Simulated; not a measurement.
## Geometry relaxation of Si3H8SO (part 1 of 2)

Si3H8SO, SMILES O[SiH2][SiH]([SiH3])S, computed with RKS PBE-D4/def2-SVP.

The geometry: force-field start. Figures and captions count atoms from 1; the log counts them from 0 in places.

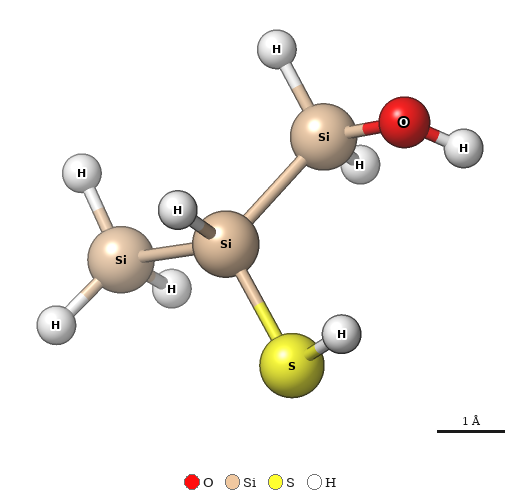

Fig. 1: The starting structure (ball-and-stick view, seen at a tilt). Bond lengths as drawn: H–O 1.00 Å, H–S 1.39 Å, H–Si 1.43 to 1.54 Å, O–Si 1.61 Å, Si–Si 2.31 to 2.36 Å and S–Si 2.13 Å.

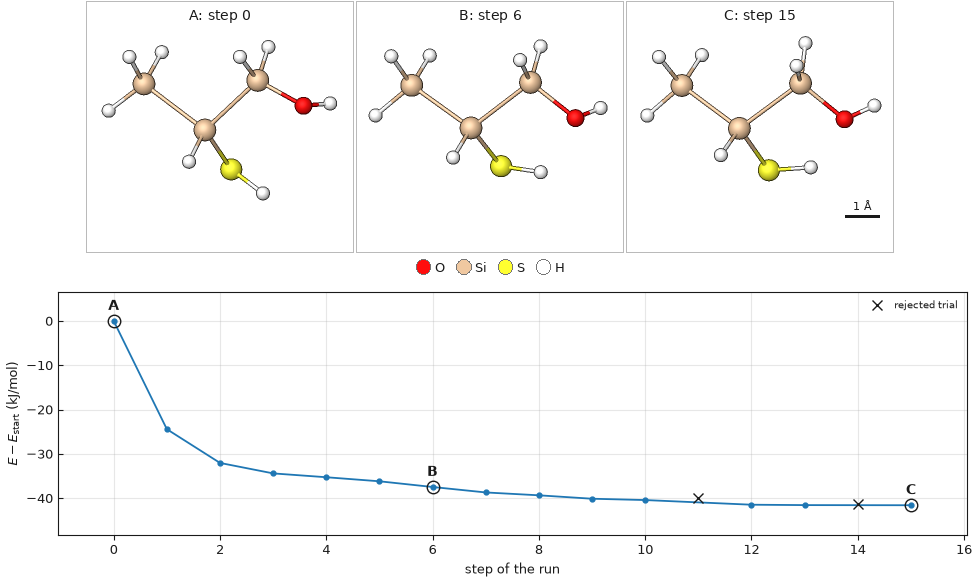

Fig. 2: Frames of the relaxation (ball-and-stick view, seen at a tilt) above the curves, on which the letters mark them (the first geometry is step 0 here and step 1 in the log).

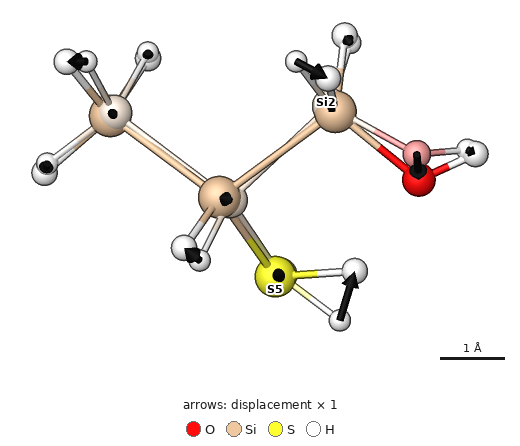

Fig. 3: Start (faint) and end (solid) with the displacements as black arrows, at true length (ball-and-stick view, seen at a tilt). The two geometries are laid on each other by the best rigid fit. The largest move after the best rigid fit is that of H13, 0.81 Å. Largest moves by element: H 0.81 Å, O 0.68 Å, S 0.27 Å, Si 0.27 Å. Distances before and after: O1–Si2 1.606 → 1.698 Å, Si4–H10 1.427 → 1.505 Å, Si2–H8 1.455 → 1.511 Å, Si4–H11 1.457 → 1.507 Å. Among the angles that change: O1–Si2–Si3 111.6° → 102.0°, Si2–Si3–S5 111.9° → 102.4°, Si2–Si3–Si4 104.6° → 111.8°. Over 15 geometry steps the energy falls by 41.6 kJ/mol. Largest force component: 3.5 eV/Å at the start, 0.013 eV/Å at the end. The line search rejected the trial steps at points 11, 14 (counted from 0) and went back. (Atoms are counted from 1 in the order of the input.)

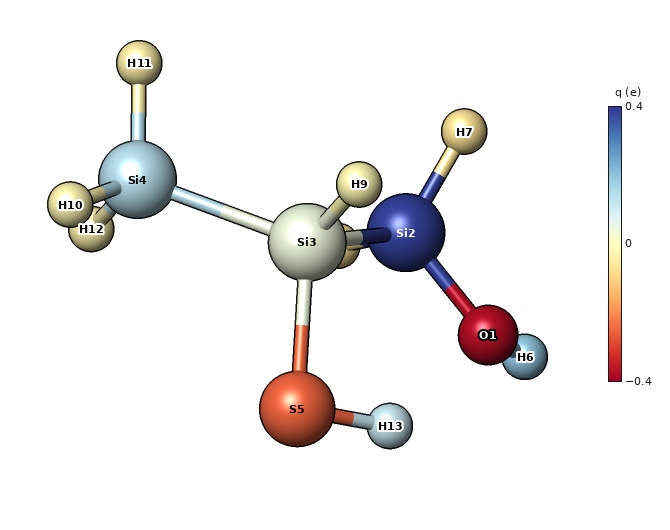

Fig. 4: Mulliken charges, as the colour of each atom (ball-and-stick view, seen at a tilt; atoms are numbered from 1 in the order of the input). By element: O −0.37, Si +0.04 to +0.38, S −0.25 and H −0.07 to +0.19 e.

The input and output of the run follow.

## Input file
```yaml
crystal:
  periodic: [false, false, false]
  atoms:
    - {symbol: O, position_ang: [-2.084200, 0.208100, 1.901000]}
    - {symbol: Si, position_ang: [-0.782000, -0.518300, 1.305200]}
    - {symbol: Si, position_ang: [0.232800, 0.760800, -0.330100]}
    - {symbol: Si, position_ang: [1.997100, -0.590800, -1.136300]}
    - {symbol: S, position_ang: [-1.141100, 1.330300, -1.859400]}
    - {symbol: H, position_ang: [-2.986800, -0.102800, 1.612500]}
    - {symbol: H, position_ang: [0.169600, -0.776200, 2.441400]}
    - {symbol: H, position_ang: [-1.191600, -1.791300, 0.732300]}
    - {symbol: H, position_ang: [0.827800, 2.031600, 0.305700]}
    - {symbol: H, position_ang: [2.707200, 0.086700, -2.172200]}
    - {symbol: H, position_ang: [2.852700, -0.979600, -0.022600]}
    - {symbol: H, position_ang: [1.369700, -1.843400, -1.683300]}
    - {symbol: H, position_ang: [-1.950900, 2.150100, -1.079500]}
basis:
  gaussian: {orbitals: def2-SVP}
hamiltonian: {xc: pbe, dispersion: d4}
relax: {f_tol: 0.03, max_steps: 200}
```

Run as:
```bash
dft run in.yaml --threads 4 --pin off --events-out ev --progress --plain --max-ram 10444MiB
```

## What the program printed
```
Functional definition: PBE
  name "PBE"
  cite "Perdew, Burke & Ernzerhof, Phys. Rev. Lett. 77, 3865 (1996) doi:10.1103/PhysRevLett.77.3865"
  parent pbe
  parameter kappa = 0.804
  parameter beta = 0.06672455060314922
  exchange = pbe_x(kappa = kappa, mu = beta*pi^2/3)
  correlation = pbe_c(beta = beta)
1400 factors; their error is unknown
mean field evaluation 1: about -36609.2038 eV, gradient 5.4e1 eV
mean field evaluation 2: about -36582.8629 eV, gradient 1.2e2 eV
mean field evaluation 4: about -36614.8227 eV, gradient 5.3e0 eV
mean field evaluation 8: about -36614.9205 eV, gradient 3.3e-1 eV
mean field evaluation 16: about -36614.8049 eV, gradient 2.5e-4 eV
mean field -36614.80489678 eV, -1345.5692615505 hartree, gradient 1.9e-5 eV, S^2 0.000000; 0 other end points of the search recorded, 0 dependent functions left out
the calculation of the forces begins
reference -36614.80493789 eV, -1345.5692630614 hartree; 37, 37 occupied and 89, 89 virtual orbitals, 1400 factors
relax step   1: F+E_penalty+E_count = -36615.17720472 eV  Δ(F+E_penalty+E_count) = +0.000e0 eV  max|allowed force component| = 3.516e0 eV/Å  Δτ_max = 0.0000 Å  (28 SCF iters, accepted)
these checks for a lower state are left out or cut short: starts, cluster_reference, orbital_swaps, neighbouring_geometries, increment
1400 factors; their error is unknown
mean field -36615.06142842 eV, -1345.5786889145 hartree, gradient 1.0e-5 eV, S^2 0.000000; 0 other end points of the search recorded, 0 dependent functions left out
[... from here on the field's lines of each further geometry are left out, up to the last ...]
relax step   2: F+E_penalty+E_count = -36615.43034249 eV  Δ(F+E_penalty+E_count) = -2.531e-1 eV  max|allowed force component| = 1.370e0 eV/Å  Δτ_max = 0.1923 Å  (28 SCF iters, accepted)
relax step   3: F+E_penalty+E_count = -36615.50926024 eV  Δ(F+E_penalty+E_count) = -7.892e-2 eV  max|allowed force component| = 5.171e-1 eV/Å  Δτ_max = 0.1147 Å  (28 SCF iters, accepted)
relax step   4: F+E_penalty+E_count = -36615.53373694 eV  Δ(F+E_penalty+E_count) = -2.448e-2 eV  max|allowed force component| = 1.897e-1 eV/Å  Δτ_max = 0.1643 Å  (28 SCF iters, accepted)
relax step   5: F+E_penalty+E_count = -36615.54270957 eV  Δ(F+E_penalty+E_count) = -8.973e-3 eV  max|allowed force component| = 2.476e-1 eV/Å  Δτ_max = 0.1013 Å  (28 SCF iters, accepted)
relax step   6: F+E_penalty+E_count = -36615.55220811 eV  Δ(F+E_penalty+E_count) = -9.499e-3 eV  max|allowed force component| = 2.780e-1 eV/Å  Δτ_max = 0.1173 Å  (29 SCF iters, accepted)
relax step   7: F+E_penalty+E_count = -36615.56552934 eV  Δ(F+E_penalty+E_count) = -1.332e-2 eV  max|allowed force component| = 3.425e-1 eV/Å  Δτ_max = 0.1960 Å  (27 SCF iters, accepted)
relax step   8: F+E_penalty+E_count = -36615.57829555 eV  Δ(F+E_penalty+E_count) = -1.277e-2 eV  max|allowed force component| = 4.032e-1 eV/Å  Δτ_max = 0.0956 Å  (29 SCF iters, accepted)
relax step   9: F+E_penalty+E_count = -36615.58498402 eV  Δ(F+E_penalty+E_count) = -6.688e-3 eV  max|allowed force component| = 3.517e-1 eV/Å  Δτ_max = 0.1318 Å  (27 SCF iters, accepted)
relax step  10: F+E_penalty+E_count = -36615.59298886 eV  Δ(F+E_penalty+E_count) = -8.005e-3 eV  max|allowed force component| = 3.203e-1 eV/Å  Δτ_max = 0.0815 Å  (28 SCF iters, accepted)
relax step  11: F+E_penalty+E_count = -36615.59608666 eV  Δ(F+E_penalty+E_count) = -3.098e-3 eV  max|allowed force component| = 1.984e-1 eV/Å  Δτ_max = 0.2000 Å  (27 SCF iters, accepted)
relax step  12: F+E_penalty+E_count = -36615.59039404 eV  Δ(F+E_penalty+E_count) = +5.693e-3 eV  max|allowed force component| = 3.212e-1 eV/Å  Δτ_max = 0.1575 Å  (29 SCF iters, rejected (line search))
relax step  13: F+E_penalty+E_count = -36615.60698536 eV  Δ(F+E_penalty+E_count) = -1.090e-2 eV  max|allowed force component| = 4.177e-2 eV/Å  Δτ_max = 0.0787 Å  (28 SCF iters, accepted)
relax step  14: F+E_penalty+E_count = -36615.60789677 eV  Δ(F+E_penalty+E_count) = -9.114e-4 eV  max|allowed force component| = 7.738e-2 eV/Å  Δτ_max = 0.0476 Å  (28 SCF iters, accepted)
relax step  15: F+E_penalty+E_count = -36615.60587121 eV  Δ(F+E_penalty+E_count) = +2.026e-3 eV  max|allowed force component| = 3.860e-1 eV/Å  Δτ_max = 0.0208 Å  (29 SCF iters, rejected (line search))
the calculation of the forces begins
reference -36615.22886323 eV, -1345.5848420300 hartree; 37, 37 occupied and 89, 89 virtual orbitals, 1400 factors
relax step  16: F+E_penalty+E_count = -36615.60821337 eV  Δ(F+E_penalty+E_count) = -3.166e-4 eV  max|allowed force component| = 1.288e-2 eV/Å  Δτ_max = 0.0104 Å  (30 SCF iters, accepted)
1400 factors; their error is unknown
mean field evaluation 128: about -36582.0854 eV, gradient 1.3e2 eV
mean field -36615.22882225 eV, -1345.5848405242 hartree, gradient 1.3e-5 eV, S^2 0.000000; 1 other end points of the search recorded, 0 dependent functions left out
the calculation of the forces begins
reference -36615.22886323 eV, -1345.5848420300 hartree; 37, 37 occupied and 89, 89 virtual orbitals, 1400 factors
Total energy: -36615.60825435 eV, -1345.5987843966 hartree
Atom 0 at    -2.331477     0.418062     1.304322 Å, force    -0.012882     0.003823     0.001723 eV/Å
Atom 1 at    -0.867761    -0.441464     1.331518 Å, force     0.012510    -0.010136     0.001289 eV/Å
Atom 2 at     0.452257     0.790051    -0.176128 Å, force    -0.003058    -0.000286     0.010235 eV/Å
Atom 3 at     2.013952    -0.572147    -1.281582 Å, force     0.000470    -0.001968    -0.003746 eV/Å
Atom 4 at    -1.007820     1.450258    -1.644039 Å, force    -0.005234     0.001669    -0.007308 eV/Å
Atom 5 at    -3.102615    -0.039221     1.683451 Å, force     0.002655     0.002064    -0.000769 eV/Å
Atom 6 at    -0.288423    -0.514486     2.723641 Å, force    -0.002209     0.001977    -0.002457 eV/Å
Atom 7 at    -1.058752    -1.857083     0.839833 Å, force     0.000263     0.001297    -0.000798 eV/Å
Atom 8 at     1.160810     1.930291     0.515721 Å, force    -0.002339     0.001639     0.000797 eV/Å
Atom 9 at     2.665986     0.174053    -2.414607 Å, force    -0.001679     0.000229    -0.001512 eV/Å
Atom 10 at     3.084707    -1.018466    -0.319865 Å, force     0.002640    -0.000097     0.001205 eV/Å
Atom 11 at     1.315582    -1.786614    -1.830557 Å, force    -0.001975     0.000754     0.001127 eV/Å
Atom 12 at    -2.016144     1.431966    -0.717007 Å, force     0.010839    -0.000965     0.000216 eV/Å
Dipole moment:    -0.224151    -0.261150     0.378780 e Å
```

## Trajectory as extended XYZ (Å, eV, eV/Å), 16 frames, from step=1 to step=16
```
13
Properties=species:S:1:pos:R:3:forces:R:3 step=1 energy=-36615.17720
O    -2.0842    0.2081    1.9010   -3.5157   1.0301   0.7802
Si   -0.7820   -0.5183    1.3052    1.8817  -0.5707  -0.2863
Si    0.2328    0.7608   -0.3301    0.9175   0.4961   0.7001
Si    1.9971   -0.5908   -1.1363   -1.5984  -0.3499   0.1955
S    -1.1411    1.3303   -1.8594   -0.7550   0.3797  -0.4140
H    -2.9868   -0.1028    1.6125    1.1890   0.3982   0.3578
H     0.1696   -0.7762    2.4414    0.1413  -0.0158   0.0029
H    -1.1916   -1.7913    0.7323   -0.1126  -1.0241  -0.5046
H     0.8278    2.0316    0.3057   -0.0914  -0.3760  -0.1680
H     2.7072    0.0867   -2.1722    0.9052   0.6434  -1.0834
H     2.8527   -0.9796   -0.0226    0.5532  -0.1208   0.6841
H     1.3697   -1.8434   -1.6833    0.0273  -0.0505  -0.0691
H    -1.9509    2.1501   -1.0795    0.4579  -0.4397  -0.1952
13
Properties=species:S:1:pos:R:3:forces:R:3 step=2 energy=-36615.43034
O    -2.2027    0.2354    1.9667   -1.3697   0.6602   0.4669
Si   -0.8663   -0.4989    1.3629    1.2595  -0.5802  -0.3979
Si    0.2740    0.7623   -0.2602    0.3095  -0.0090  -0.2148
Si    1.9826   -0.5483   -1.2347   -0.4887  -0.2264   0.4444
S    -1.0765    1.2406   -1.8918   -0.3058   0.3698   0.3305
H    -3.0807   -0.0602    1.6589    0.3041   0.0631   0.0432
H     0.1194   -0.7425    2.4791   -0.0958   0.0020   0.0622
H    -1.2224   -1.8151    0.7450   -0.0407  -0.2300  -0.1184
H     0.8976    2.0042    0.3537   -0.0658  -0.0691  -0.0964
H     2.7964    0.1011   -2.2850    0.1851   0.2878  -0.2844
H     2.8409   -0.8927   -0.0646    0.3030  -0.1440   0.1201
H     1.3961   -1.8229   -1.7841   -0.0048   0.0303  -0.0064
H    -1.8380    2.0022   -1.0312    0.0101  -0.1545  -0.3489
13
Properties=species:S:1:pos:R:3:forces:R:3 step=3 energy=-36615.50926
O    -2.1881    0.2631    1.9552   -0.3791   0.3364   0.3114
Si   -0.8430   -0.5248    1.3650    0.5171  -0.2441  -0.3039
Si    0.2789    0.7652   -0.2662   -0.0496  -0.0250  -0.0737
Si    1.9861   -0.5663   -1.1992   -0.0238  -0.0354   0.0686
S    -1.1127    1.2809   -1.8750   -0.0761   0.1103   0.1836
H    -3.0618   -0.0122    1.6377   -0.0074  -0.0716  -0.0823
H     0.1201   -0.7778    2.4992   -0.0990   0.0065   0.0247
H    -1.2065   -1.8526    0.7339   -0.0044   0.0401   0.0228
H     0.9018    2.0051    0.3317   -0.0074  -0.0043  -0.0027
H     2.7885    0.1301   -2.2646   -0.0291   0.0264   0.0079
H     2.9042   -0.9428   -0.0613   -0.0018  -0.0003  -0.0538
H     1.3954   -1.8296   -1.7698    0.0067   0.0285  -0.0011
H    -1.9424    2.0269   -1.0718    0.1539  -0.1674  -0.1016
```

Run time: the run behind this (13 atoms in its input) needed 27 s of wall time on 4 threads of Arm Neoverse V1. The host was shared with other jobs. The program was a development build.
